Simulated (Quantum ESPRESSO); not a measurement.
# Collinear magnetic orders of VAu4 with Quantum ESPRESSO

Aim: find out which collinear order of VAu4 costs least.

Method: PBEsol; plane waves with GBRV 1.5 PBEsol potentials, no spin-orbit coupling, in Quantum ESPRESSO 7.5.

### 1. Set-up

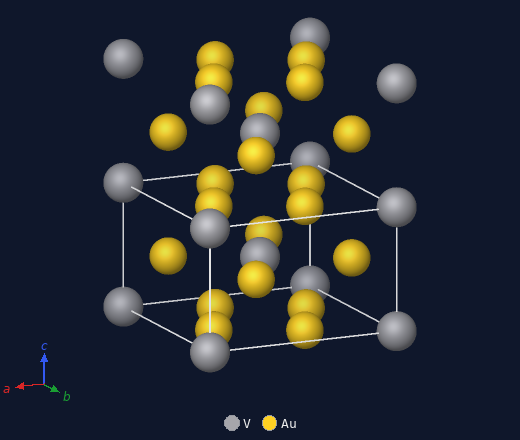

The starting structure, seen from a free direction (vanadium grey, gold yellow). 1×1×2 cells are drawn. This picture shows the conventional cell, with its axes. Some periodic images of atoms are drawn too.

The cell comes from Materials Project 2023-11-01, a database of computed structures, and need not be the stable phase.

### 2. Run 1 (ferro +)

The signs are those of the starting moments on the seeded atoms, the atoms that are given a moment.

Contents of pw.in:

```
&CONTROL
  calculation = 'scf'
  prefix = 'pwscf'
  outdir = './tmp'
  pseudo_dir = './pseudo'
  disk_io = 'nowf'
/
&SYSTEM
  ibrav = 0
  celldm(1) = 8
  nat = 5
  ntyp = 2
  ecutwfc = 40
  ecutrho = 280
  nbnd = 39
  occupations = 'smearing'
  smearing = 'fd'
  degauss = 0.00734986
  nspin = 2
  starting_magnetization(1) = 0.1154
  starting_magnetization(2) = 0
/
&ELECTRONS
  conv_thr = 1d-08
  electron_maxstep = 150
  mixing_beta = 0.3
/
ATOMIC_SPECIES
V      50.9415 v_pbesol_v1.4.uspp.F.UPF
Au    196.9666 au_pbesol_v1.uspp.F.UPF
CELL_PARAMETERS alat
  -0.7666442138452    0.7666442138452    0.4759813864059
   0.7666442138452   -0.7666442138452    0.4759813864059
   0.7666442138452    0.7666442138452   -0.4759813864059
ATOMIC_POSITIONS crystal
V       0.0000000000    0.0000000000    0.0000000000
Au      0.6034164200    0.2047435500    0.8081599700
Au      0.3965835800    0.7952564500    0.1918400300
Au      0.2047435500    0.3965835800    0.6013271300
Au      0.7952564500    0.6034164200    0.3986728700
K_POINTS automatic
8 8 8 0 0 0
```

Started as:

```bash
OMP_NUM_THREADS=1 mpirun -n 4 pw.x -nk 4 -in pw.in > pw.out
```

The log of the run:

```text
Program PWSCF v.7.5 starts

     Message from routine setup:
     using ibrav=0 with symmetry is DISCOURAGED, use correct ibrav instead

     K-points division:     npool     =       4
     Subspace diagonalization in iterative solution of the eigenvalue problem:

     G-vector sticks info
     --------------------
     sticks:   dense  smooth     PW     G-vecs:    dense   smooth      PW
     Sum        1479     841    285                45353    19571    3949

     Using Slab Decomposition

     bravais-lattice index     =            0
     lattice parameter (alat)  =       8.0000  a.u.
     unit-cell volume          =     572.9380 (a.u.)^3
     number of atoms/cell      =            5
     number of atomic types    =            2
     number of electrons       =        57.00
     number of Kohn-Sham states=           39
     kinetic-energy cutoff     =      40.0000  Ry
     charge density cutoff     =     280.0000  Ry
     scf convergence threshold =      1.0E-08
     mixing beta               =       0.3000
     number of iterations used =            8  plain     mixing
     Exchange-correlation= SLA  PW   PSX  PSC
                           (   1   4  10   8   0   0   0)

     celldm(1)=   8.000000  celldm(2)=   0.000000  celldm(3)=   0.000000
     celldm(4)=   0.000000  celldm(5)=   0.000000  celldm(6)=   0.000000

     crystal axes: (cart. coord. in units of alat)
               a(1) = (  -0.766644   0.766644   0.475981 )
               a(2) = (   0.766644  -0.766644   0.475981 )
               a(3) = (   0.766644   0.766644  -0.475981 )

     reciprocal axes: (cart. coord. in units 2 pi/alat)
               b(1) = ( -0.000000  0.652193  1.050461 )
               b(2) = (  0.652193 -0.000000  1.050461 )
               b(3) = (  0.652193  0.652193  0.000000 )

     PseudoPot. # 1 for V  read from file:
     v_pbesol_v1.4.uspp.F.UPF
     Pseudo is Ultrasoft + core correction, Zval = 13.0
     Generated by new atomic code, or converted to UPF format
     Using radial grid of  853 points,  6 beta functions with:
                l(1) =   0
                l(2) =   0
                l(3) =   1
                l(4) =   1
                l(5) =   2
                l(6) =   2
     Q(r) pseudized with  8 coefficients,  rinner =    1.100   1.100   1.100
                                                       1.100   1.100

     PseudoPot. # 2 for Au read from file:
     au_pbesol_v1.uspp.F.UPF
     Pseudo is Ultrasoft + core correction, Zval = 11.0
     Generated by new atomic code, or converted to UPF format
     Using radial grid of  985 points,  7 beta functions with:
                l(1) =   0
                l(2) =   0
                l(3) =   1
                l(4) =   1
                l(5) =   2
                l(6) =   2
                l(7) =   3
     Q(r) pseudized with  6 coefficients,  rinner =    1.900   1.900   1.900
                                                       1.900   1.900   1.900
                                                       1.900

     atomic species   valence    mass     pseudopotential
     V                13.00    50.94150     V ( 1.00)
     Au               11.00   196.96660     Au( 1.00)

     Starting magnetic structure
     atomic species   magnetization
     V               0.115
     Au              0.000

      8 Sym. Ops., with inversion, found

   Cartesian axes

     site n.     atom                  positions (alat units)
         1        V      tau(   1) = (   0.0000000   0.0000000   0.0000000  )
         2        Au     tau(   2) = (   0.3139309   0.9252114  -0.0000000  )
         3        Au     tau(   3) = (   0.4527133  -0.1585672   0.4759814  )
         4        Au     tau(   4) = (   0.6080770   0.3139309  -0.0000000  )
         5        Au     tau(   5) = (   0.1585672   0.4527133   0.4759814  )

     number of k points=    78  Fermi-Dirac smearing, width (Ry)=  0.0073
                       cart. coord. in units 2pi/alat
        k(    1) = (   0.0000000   0.0000000   0.0000000), wk =   0.0019531
        k(    2) = (   0.0815241   0.0815241   0.0000000), wk =   0.0078125
        k(    3) = (   0.1630483   0.1630483   0.0000000), wk =   0.0078125
        k(    4) = (   0.2445724   0.2445724   0.0000000), wk =   0.0078125
        k(    5) = (  -0.3260965  -0.3260965   0.0000000), wk =   0.0039062
        [... 73 further k-points ...]

     Dense  grid:    45353 G-vectors     FFT dimensions: (  54,  54,  54)

     Smooth grid:    19571 G-vectors     FFT dimensions: (  40,  40,  40)

     Generating pointlists ...
     new r_m :   0.2788 (alat units)  2.2300 (a.u.) for type    1
     new r_m :   0.2761 (alat units)  2.2085 (a.u.) for type    2

     Initial potential from superposition of free atoms

     starting charge      56.9984, renormalised to      57.0000

     negative rho (up, down):  3.959E-04 3.133E-04
     Starting wfcs are   46 randomized atomic wfcs

     Self-consistent Calculation

     iteration #  1     ecut=    40.00 Ry     beta= 0.30
     Davidson diagonalization with overlap
     ethr =  1.00E-02,  avg # of iterations =  3.8

     negative rho (up, down):  1.504E-04 3.594E-04

     total energy              =    -602.86261393 Ry
     estimated scf accuracy    <       2.99050561 Ry

     total magnetization       =     2.12 Bohr mag/cell
     absolute magnetization    =     2.22 Bohr mag/cell

     iteration #  2     ecut=    40.00 Ry     beta= 0.30
     Davidson diagonalization with overlap
     ethr =  5.25E-03,  avg # of iterations =  2.1

     negative rho (up, down):  2.414E-04 4.248E-04

     total energy              =    -603.75100483 Ry
     estimated scf accuracy    <       5.59167422 Ry

     total magnetization       =     0.14 Bohr mag/cell
     absolute magnetization    =     0.16 Bohr mag/cell

     iteration #  3     ecut=    40.00 Ry     beta= 0.30
     Davidson diagonalization with overlap
     ethr =  5.25E-03,  avg # of iterations =  1.7

     negative rho (up, down):  2.520E-04 7.172E-04

     total energy              =    -603.80245895 Ry
     estimated scf accuracy    <       0.53081420 Ry

     total magnetization       =     1.20 Bohr mag/cell
     absolute magnetization    =     1.26 Bohr mag/cell

     [... further iterations left out ...]

     iteration # 14     ecut=    40.00 Ry     beta= 0.30
     Davidson diagonalization with overlap
     ethr =  6.93E-10,  avg # of iterations =  5.0

     negative rho (up, down):  0.000E+00 1.226E-03

     total energy              =    -603.98721069 Ry
     estimated scf accuracy    <       0.00000036 Ry

     total magnetization       =     1.96 Bohr mag/cell
     absolute magnetization    =     2.18 Bohr mag/cell

     iteration # 15     ecut=    40.00 Ry     beta= 0.30
     Davidson diagonalization with overlap
     ethr =  6.36E-10,  avg # of iterations =  1.9

     negative rho (up, down):  0.000E+00 1.225E-03

     total energy              =    -603.98721082 Ry
     estimated scf accuracy    <       0.00000006 Ry

     total magnetization       =     1.96 Bohr mag/cell
     absolute magnetization    =     2.18 Bohr mag/cell

     iteration # 16     ecut=    40.00 Ry     beta= 0.30
     Davidson diagonalization with overlap
     ethr =  1.10E-10,  avg # of iterations =  2.0

     negative rho (up, down):  0.000E+00 1.226E-03

     total energy              =    -603.98721085 Ry
     estimated scf accuracy    <       0.00000002 Ry

     total magnetization       =     1.96 Bohr mag/cell
     absolute magnetization    =     2.18 Bohr mag/cell

     iteration # 17     ecut=    40.00 Ry     beta= 0.30
     Davidson diagonalization with overlap
     ethr =  3.51E-11,  avg # of iterations =  2.0

     negative rho (up, down):  0.000E+00 1.226E-03

     Magnetic moment per site  (integrated on atomic sphere of radius R)
     atom   1 (R=0.279)  charge= 11.4865  magn=  1.8520
     atom   2 (R=0.276)  charge=  9.2433  magn= -0.0020
     atom   3 (R=0.276)  charge=  9.2433  magn= -0.0020
     atom   4 (R=0.276)  charge=  9.2433  magn= -0.0020
     atom   5 (R=0.276)  charge=  9.2433  magn= -0.0020

     End of self-consistent calculation

     Number of k-points >= 100: set verbosity='high' to print the bands.

     the Fermi energy is    15.1857 ev

!    total energy              =    -603.98721085 Ry
     estimated scf accuracy    <          2.8E-09 Ry
     smearing contrib. (-TS)   =      -0.01124747 Ry
     internal energy E=F+TS    =    -603.97596338 Ry

     The total energy is F=E-TS. E is the sum of the following terms:
     one-electron contribution =     -18.08804823 Ry
     hartree contribution      =      68.27515037 Ry
     xc contribution           =    -267.20650343 Ry
     ewald contribution        =    -386.95656208 Ry

     total magnetization       =     1.96 Bohr mag/cell
     absolute magnetization    =     2.18 Bohr mag/cell

     convergence has been achieved in  17 iterations

=------------------------------------------------------------------------------=
   JOB DONE.
=------------------------------------------------------------------------------=
```

Wall time 1.9 min (4 MPI ranks of Arm Neoverse V2, shared host); peak memory 0.88 GiB; 7.7 min of CPU time.

Spin moment in the atom's sphere by atom:

```tsv
atom	spin moment in the atom's sphere (μB)
V1	1.85
Au2	0.00
Au3	0.00
Au4	0.00
Au5	0.00
```

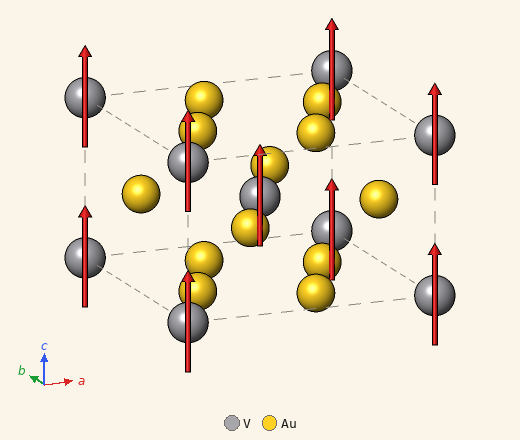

Spin moment in the atom's sphere as arrows, the longest 1.85 μB. Up and down stand for the sign. Arrows give size and sign along the axis of quantisation, drawn up and down the page. Some periodic images of atoms are drawn too.

This step gave:

- smearing term TS: 0.1530 eV
- magnetization: 1.961 μB
- absolute magnetization: 2.181 μB
- final state: ferromagnetic

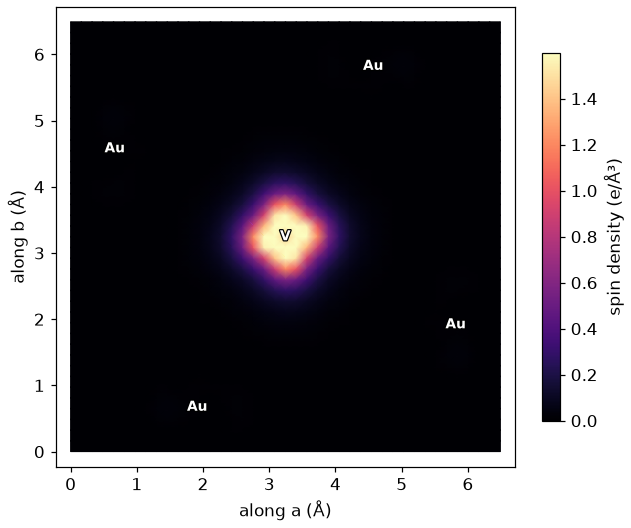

Spin density in the ab plane of the conventional cell at fractional z = 0.000, with atoms of V and Au within 0.2 Å of it. The map starts off the cell's origin, so that atoms lie inside it.

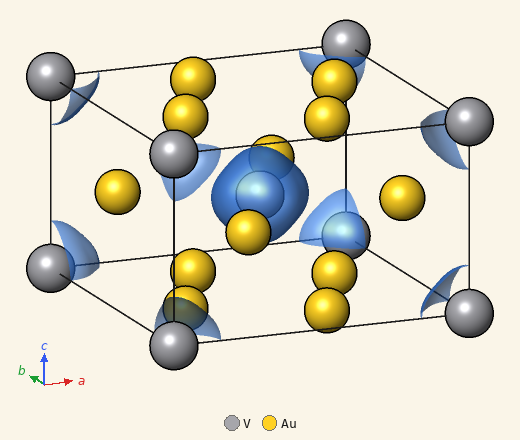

Surface of spin density = 0.11 e/Å³, which holds about 70 % of the integral of its size.

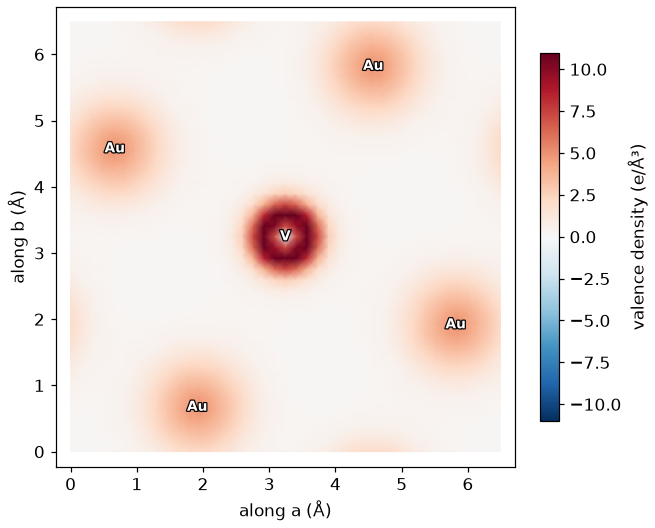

Valence density in the ab plane of the conventional cell at fractional z = 0.000, with atoms of V and Au within 0.2 Å of it. It is the smooth field of the valence electrons, not physical close to the nuclei. The map starts off the cell's origin, so that atoms lie inside it.

[end of part 1 of 3]

[Logs and program files are shortened in this print: banners, set-up blocks, solver, clock and traceback lines can be left out without a mark of their own.]

[Logs are printed without paths, hosts, clocks, repeated set-up lines and the standing remarks that a program may print on its own settings, such as how far it seeks lower states.]

[Hosts, paths, dates, database ids (printed as entryN), source tags and the programs' standing remarks are cut or masked in the printed files.]

[Where a cell is said to come from a database of computed structures, the database is the Materials Project.]
